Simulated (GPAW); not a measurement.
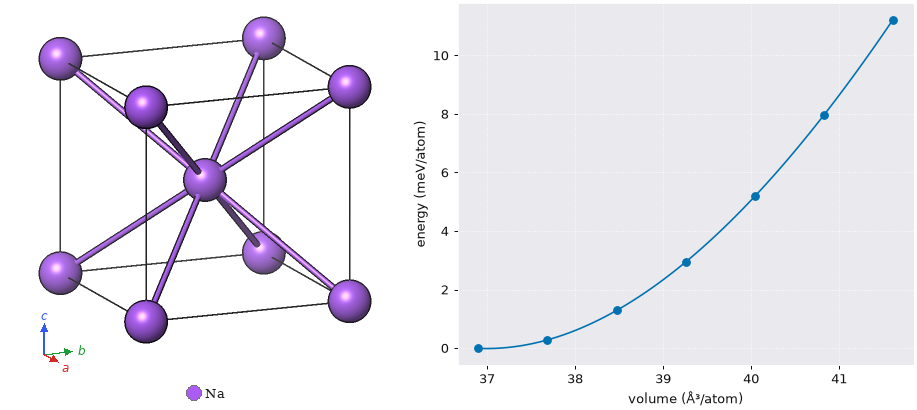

The picture above shows the energy against volume for Na, space group Im-3m (No. 229). The conventional cell is drawn beside the plot.

Structure:
```xyz
1
Lattice="-2.1410 2.1410 2.1410 2.1410 -2.1410 2.1410 2.1410 2.1410 -2.1410" Properties=species:S:1:pos:R:3 pbc="T T T"
Na    0.0000    0.0000    0.0000
```

Calculation (GPAW 26.7.0): PAW DFT in plane waves, on a grid or in atomic orbitals, no spin polarisation; energies at scaled volumes of the given cell, shape and fractions fixed, counted from the fit's minimum, third-order Birch-Murnaghan fit. Level: WC.

k mesh 7×7×7; occupations Fermi–Dirac; smearing width 0.05 eV; potentials PAW data sets made by gpaw setup for the functional; wave cutoff 800 eV; program settings basis pw.

From this curve and the settings, what does the calculation give for the pressure at the same points?

The pressure falls from 0.02 GPa at volume 36.90 Å³/atom to −0.71 GPa at 41.61 Å³/atom.

```
volume (Å³/atom)  pressure (GPa)
           36.90            0.02
           37.69           -0.13
           38.47           -0.27
           39.26           -0.40
           40.04           -0.51
           40.83           -0.62
           41.61           -0.71
```

Limits of the calculation: the fit and the printed pressures don't fully agree, or the minimum lies near the end of the range.

Timing: the WC equation of state behind this took 60 s of wall time on one thread of Intel Xeon Platinum 8375C (Ice Lake). The host was shared with other jobs, which can slow a run.
